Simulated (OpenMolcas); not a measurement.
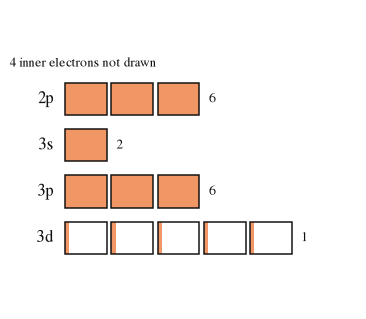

**Figure 1.** The outer shells of the leading configuration of the lowest level: a box for each of the 2l + 1 orbitals, shaded by the share of the shell that is filled, with the electron count at the right.

Multiconfigurational calculation, with input and output: V⁴⁺

- system: V⁴⁺, among 6 point charges of −1 e at 1.98 Å, tetragonal octahedron (D4h), axial distortion 0.97, whose field is part of the energies.
- method: state-averaged CASSCF, active space 1 electron in the shell 3d, basis ANO-RCC-VDZP, DKH2 scalar Hamiltonian, spin-orbit coupling by RASSI with atomic mean-field integrals (OpenMolcas)

**Input**
```
&GATEWAY
Coord
1

V 0.0 0.0 0.0
Basis=ANO-RCC-VDZP
Group=XYZ
NoMove
AngMom=0.0 0.0 0.0
AMFI
XField
3 Angstrom 0
1.980000 0.000000 0.000000 -1.000000
0.000000 1.980000 0.000000 -1.000000
0.000000 0.000000 1.920600 -1.000000
&SEWARD
&RASSCF
FileOrb=start.orb
Symmetry=1
Spin=2
nActEl=1 0 0
Inactive=3 6
Ras2=5 0
CIRoot=5 5 1
SDav=5
CIMx=300
Iter=120 100
PrWF=0.3
OrbListing=Nothing
MaxOrb=0
>>> COPY $Project.JobIph JOB001
&RASSI
NrOfJobIphs=1 5
1 2 3 4 5
IphNames
JOB001
EJob
SpinOrbit
DIPRint=1.0
SOCoupling=1000.0
Subsets=2
Property=9
'ANGMOM' 1 'ANGMOM' 2 'ANGMOM' 3 'MLTPL  1' 1 'MLTPL  1' 2 'MLTPL  1' 3
'AMFI' 1 'AMFI' 2 'AMFI' 3
SOProperty=3
'ANGMOM' 1 'ANGMOM' 2 'ANGMOM' 3
```

The file start.orb holds starting orbitals from an earlier step. A driver script formed the levels outside the program, from RASSI's spin-orbit matrix and the active-space energies, averaged over the components of each term or state.

Command:
```bash
OMP_NUM_THREADS=1 MOLCAS_MEM=1689 MOLCAS_PROJECT=a pymolcas a.inp > a.log  # once for each step of the input, in one work folder
```

**Log (extracts)**
```
--- SEWARD ---
Basis set label: V.ANO-RCC...5S4P2D1F.

      Electronic valence basis set:
      ------------------
      Associated Effective Charge  23.000000 au
      Associated Actual Charge     23.000000 au
      Nuclear Model: Point charge

      Shell  nPrim  nBasis  Cartesian Spherical Contaminant
         s      21       5        X
         p      15       4        X
         d      10       2                 X
         f       6       1                 X
                  Relativistic Douglas-Kroll-Hess integrals:
                    - DKH order of Hamiltonian: 2
                    - DKH order of Properties : 0
                  Atomic mean-field integrals
--- RASSCF ---
Wave function specifications:
      -----------------------------

      Number of closed shell electrons          18
      Number of electrons in active shells       1
      Max number of holes in RAS1 space          0
      Max nr of electrons in RAS3 space          0
      Number of inactive orbitals                9
      Number of active orbitals                  5
      Number of secondary orbitals              20
      Spin quantum number                      0.5
      State symmetry                             1
Orbital specifications:
      -----------------------

      Symmetry species                           1   2
                                                ag  au
      Frozen orbitals                            0   0
      Inactive orbitals                          3   6
      Active orbitals                            5   0
      RAS1 orbitals                              0   0
      RAS2 orbitals                              5   0
      RAS3 orbitals                              0   0
      Secondary orbitals                         7  13
      Deleted orbitals                           0   0
      Number of basis functions                 15  19
      Number of CSFs                             5
      Number of root(s) required                 5
      Iter CI   SX   CI       RASSCF       Energy    max ROT     max BLB   max BLB  Level Ln srch  Step   QN
          iter iter root      energy       change     param      element    value   shift minimum  type update
 Nr of preliminary CI iterations:   1
        1   1    6    0  -950.89248288    0.00E+00   3.45E-01*   6  12 2 -5.30E-01*  0.00   0.00    SX    NO
        2   1    4    0  -951.16238616   -2.70E-01* -5.34E-02    4  10 2  8.39E-02*  0.11   0.00    SX    NO
        3   1    4    0  -951.16652694   -4.14E-03*  2.05E-02    6  12 2 -1.04E-02*  0.08   0.00    SX    NO
        4   1    4    0  -951.16680383   -2.77E-04*  6.64E-03    4  10 2  3.87E-03*  0.09   0.00    SX    NO
        5   1    4    0  -951.16683067   -2.68E-05* -1.63E-03    6  12 2 -1.14E-03*  0.08   0.76    QN   YES
        6   1    3    0  -951.16683364   -2.97E-06*  5.41E-05    6   9 2  1.31E-05   0.09   1.01    QN   YES
        7   1    2    0  -951.16683364   -4.18E-10   2.73E-05    6  10 1  4.47E-06   0.09   0.71    QN   YES
      Convergence after  7 iterations
        8   1    2    0  -951.16683364   -1.14E-10   2.73E-05    6   9 1 -7.49E-07   0.09   0.71    QN   YES
      Natural orbitals and occupation numbers for root  1
      sym 1:   1.000000  -0.000000   0.000000   0.000000   0.000000
      Natural orbitals and occupation numbers for root  2
      sym 1:   0.000000   0.000000   0.000000   1.000000  -0.000000
      Natural orbitals and occupation numbers for root  3
      sym 1:   0.000000   1.000000   0.000000   0.000000  -0.000000
::    RASSCF root number  1 Total energy:   -951.17204130
::    RASSCF root number  2 Total energy:   -951.17041986
::    RASSCF root number  3 Total energy:   -951.17041986
::    RASSCF root number  4 Total energy:   -951.16221289
::    RASSCF root number  5 Total energy:   -951.15907426
--- RASSI ---
SPIN-FREE ENERGIES:
  (Shifted by EMIN (a.u.) =       -951.1720413028)

 SF State       Relative EMIN(au)   Rel lowest level(eV)    D:o, cm**(-1)      L_eff

     1             0.0000000000        0.0000000000              0.0000         2.0
     2             0.0016214390        0.0441216030            355.8647         2.0
     3             0.0016214390        0.0441216030            355.8647         2.0
     4             0.0098284105        0.2674446733           2157.0868         2.0
     5             0.0129670407        0.3528511533           2845.9365         2.0
     Dipole printing threshold changed to   1.00000000E+00
Eigenvalues of complex Hamiltonian:
   -----------------------------------
  (Shifted by EMIN (a.u.) =       -951.1720413028)

 SO State       Relative EMIN(au)   Rel lowest level(eV)    D:o, cm**(-1)     J-value

     1            -0.0003979163        0.0000000000              0.0000         0.9
     2            -0.0003979163        0.0000000000              0.0000         0.9
     3             0.0009368622        0.0363211745            292.9500         1.8
     4             0.0009368622        0.0363211745            292.9500         1.8
     5             0.0023802990        0.0755990904            609.7478         2.0
     6             0.0023802990        0.0755990904            609.7478         2.0
     7             0.0100054966        0.2830912873           2283.2852         1.2
     8             0.0100054966        0.2830912873           2283.2852         1.2
     9             0.0131135876        0.3676667508           2965.4323         2.2
    10             0.0131135876        0.3676667508           2965.4323         2.2
Weights of the five most important spin-orbit-free states for each spin-orbit state.

 SO State  Total energy (au)           Spin-free states, spin, and weights
 -------------------------------------------------------------------------------------------------------
    1        -0.000398       1 0.5  0.8846    3 0.5  0.0501    2 0.5  0.0501    4 0.5  0.0152    5 0.5  0.0000
    2        -0.000398       1 0.5  0.8846    3 0.5  0.0501    2 0.5  0.0501    4 0.5  0.0152    5 0.5  0.0000
    3         0.000937       2 0.5  0.4940    3 0.5  0.4940    5 0.5  0.0120    1 0.5  0.0000    4 0.5  0.0000
    4         0.000937       2 0.5  0.4940    3 0.5  0.4940    5 0.5  0.0120    1 0.5  0.0000    4 0.5  0.0000
    5         0.002380       2 0.5  0.4461    3 0.5  0.4461    1 0.5  0.1053    4 0.5  0.0025    5 0.5  0.0000
    6         0.002380       2 0.5  0.4461    3 0.5  0.4461    1 0.5  0.1053    4 0.5  0.0025    5 0.5  0.0000
    7         0.010005       4 0.5  0.9823    1 0.5  0.0101    3 0.5  0.0038    2 0.5  0.0038    5 0.5  0.0000
    8         0.010005       4 0.5  0.9823    1 0.5  0.0101    3 0.5  0.0038    2 0.5  0.0038    5 0.5  0.0000
    9         0.013114       5 0.5  0.9880    3 0.5  0.0060    2 0.5  0.0060    4 0.5  0.0000    1 0.5  0.0000
   10         0.013114       5 0.5  0.9880    3 0.5  0.0060    2 0.5  0.0060    4 0.5  0.0000    1 0.5  0.0000
 -------------------------------------------------------------------------------------------------------
```

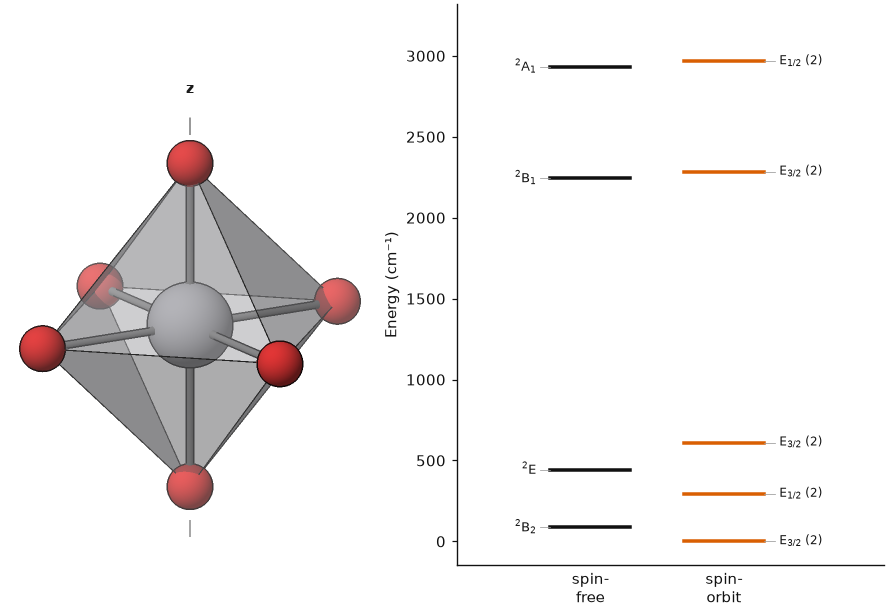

**Figure 2.** V⁴⁺ (3d) among 6 point charges of −1 e at 1.98 Å, arranged as: tetragonal octahedron (D4h), axial distortion 0.97, with its levels. Labels give the representation in O, Td, D4 or D3 as the site allows (double group for half-integer spin) where it could be assigned and, in brackets, the degeneracy; spin-free states, where drawn, share the zero of the spin-orbit levels. The ground level is E₃/₂, a Kramers doublet, 100 % from states of spin multiplicity 2. Its principal g values are 0.47, 1.01 and 1.01, easy-plane. The next level lies at 293 cm⁻¹ (E₁/₂). The lowest spin-free state is ²B₂, from the free-ion D term; of the same spin there follow at 356 cm⁻¹ (²E), 2,160 cm⁻¹ (²B₁) and 2,850 cm⁻¹ (²A₁) above it.

**Summary**

- outcome: converged
- energy of the lowest spin-free term: −951.17204 hartree
- energy of the lowest spin-orbit level: −951.17244 hartree
- largest spread among components of a term: 0.0 cm⁻¹
- hardware: 1 thread of Arm Neoverse V2, 24 GiB of memory available, shared host
- wall time: 1.3 s

**Notes**

Limits: point charges lack covalency, field too small at true ligand charges.
